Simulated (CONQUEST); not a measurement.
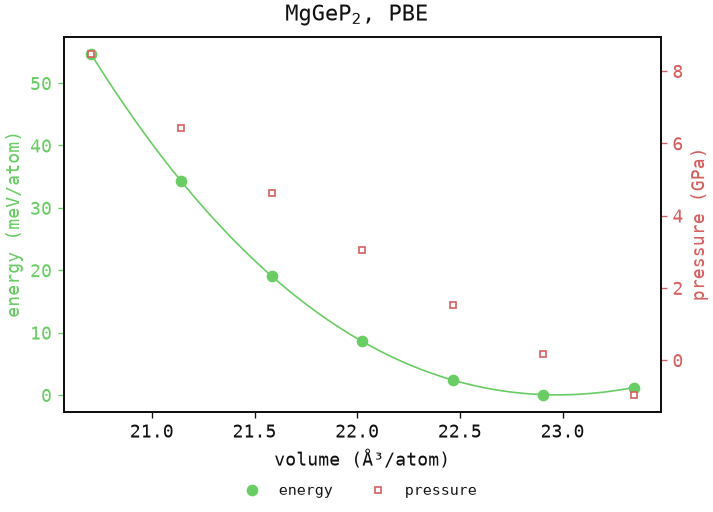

Energy and pressure against volume for MgGeP₂, space group I-42d (No. 122).

A third-order Birch–Murnaghan fit gives V0 = 22.97 Å³/atom, B0 = 64.9 GPa and B′ = 4.3. The energy is 54.73 meV/atom at volume 20.70 Å³/atom and 1.19 meV/atom at 23.35 Å³/atom; the lowest computed point is at volume 22.91 Å³/atom (0.05 meV/atom). The pressure falls from 8.48 GPa at volume 20.70 Å³/atom to −0.96 GPa at 23.35 Å³/atom, and changes sign near 22.97 Å³/atom.

How it was computed, with CONQUEST 1.3: DFT in numerical atomic orbitals with pseudopotentials, no spin polarisation; energies at scaled volumes of the given cell, shape and fractions fixed, counted from the fit's minimum, third-order Birch-Murnaghan fit. Level: PBE.

k mesh 5×5×3; occupations Fermi–Dirac; smearing width 0.05 eV; potentials PseudoDojo NC PBE; program settings basis DZP, grid points 60,60,100.

Cell as given: a = 5.759 Å, b = 5.759 Å, c = 10.624 Å, α = 90.00°, β = 90.00°, γ = 90.00°; 16 atoms.

Caveats: shape and atomic fractions are frozen while scaling, which makes layered, chain and framework solids too stiff.

The PBE equation of state behind this took 9.8 min (wall time) on one thread of AMD EPYC 9B45 (Zen 5). The host was shared with other jobs, which can slow a run.
